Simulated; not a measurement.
# F_i in ScF₃ by PBEsol and r²SCAN

An F interstitial, placed in a void with 6 neighbours (F_i) in ScF₃ (R3̄c), in a supercell of 64 atoms, run with PBEsol and with r²SCAN, both on PBEsol geometries, the first with 2 × 2 × 2 k-points, the second with 1 × 1 × 1 k-points. Chemical potentials are those of the pure elements in each functional. For F this is the F-rich limit, where the defect costs the least; other conditions shift all charge states alike. Each panel has its own valence edge at zero. The table lists the levels that lie inside the gap in both.

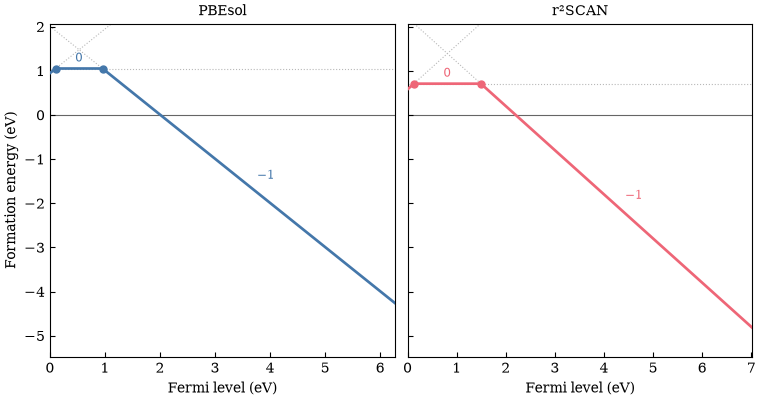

| level above the valence edge (eV) | PBEsol | r²SCAN |
| --- | --- | --- |
| ε(+1/0) | 0.11 | 0.13 |
| ε(0/−1) | 0.96 | 1.49 |
| gap | 6.26 | 7.02 |

The gap opens from 6.26 eV in PBEsol to 7.02 eV in r²SCAN. Through the gap the lowest state goes +1 → 0 → −1 in both. Of the levels inside both gaps, counted from each one's valence edge, ε(0/−1) moves the most, up by 0.54 eV. Under these conditions the neutral defect costs 1.05 eV in PBEsol and 0.71 eV in r²SCAN. The k-points differ too, so differences of a tenth of an eV needn't come from the functional. Charge states from +1 to −1 were run. Only this site was run; in some charge states another one may be lower. Levels within about 0.2 eV of a band edge can't be told from shallow ones in a cell of 64 atoms. Where a line runs below zero the crystal would take up the defect until the Fermi level has moved. Dotted lines continue the other charge states. The host's structure is taken as given; whether ScF₃ has it at room conditions isn't tested.

Unless a measurement is named, the values are calculated.

Measured cost of this study's runs, whether or not they are used above, all on 4 threads of Arm Neoverse V1, shared host:

| run | level | formula | atoms | charge | k-mesh | cutoff | runs | wall time |
| --- | --- | --- | --- | --- | --- | --- | --- | --- |
| relaxation of atoms | PBEsol | Sc16F49 | 65 | -1 to +1 | 1×1×1 | 420 eV | 2 | 3.4 to 20 min each |
| relaxation of atoms | PBEsol, spin-polarised | Sc16F49 | 65 | 0 to +1 | 1×1×1 | 420 eV | 2 | 7.4 to 32 min each |
| relaxation of atoms and bands | PBEsol | ScF3 | 8 | 0 | 2×2×2 | 420 eV | 1 | 4.8 s |
| SCF, from a saved state | PBEsol | Sc16F49 | 65 | -1 to +1 | 2×2×2 | 420 eV | 2 | 94 s each |
| SCF, from a saved state | PBEsol, spin-polarised | Sc16F49 | 65 | 0 | 2×2×2 | 420 eV | 3 | 7.2 to 7.4 min each |
| SCF and fields at the nuclei, from a saved state | PBEsol, spin-polarised | Sc16F49 | 65 | 0 to +1 | 2×2×2 | 420 eV | 2 | 3.4 to 5 min each |
| SCF and bands | PBEsol | ScF3 | 8 | 0 | 4×4×4 | 420 eV | 1 | 5.2 s |
| place-levels (post-processing) | PBEsol | Sc16F49 | 65 | 0 | – | – | 1 | 0.48 s |
| SCF | r2SCAN | Sc16F49 | 65 | -1 to +1 | 1×1×1 | 500 eV | 2 | 42 to 47 s each |
| SCF | r2SCAN, spin-polarised | Sc16F49 | 65 | 0 to +1 | 1×1×1 | 500 eV | 2 | 2.9 to 4.3 min each |
| SCF and bands | r2SCAN | ScF3 | 8 | 0 | 2×2×2 | 500 eV | 1 | 8.4 s |
| place-levels (post-processing) | r2SCAN | Sc16F49 | 65 | 0 | – | – | 1 | 0.26 s |

Each time is that of one step. Some steps read the files of earlier runs, which need not all be listed here.
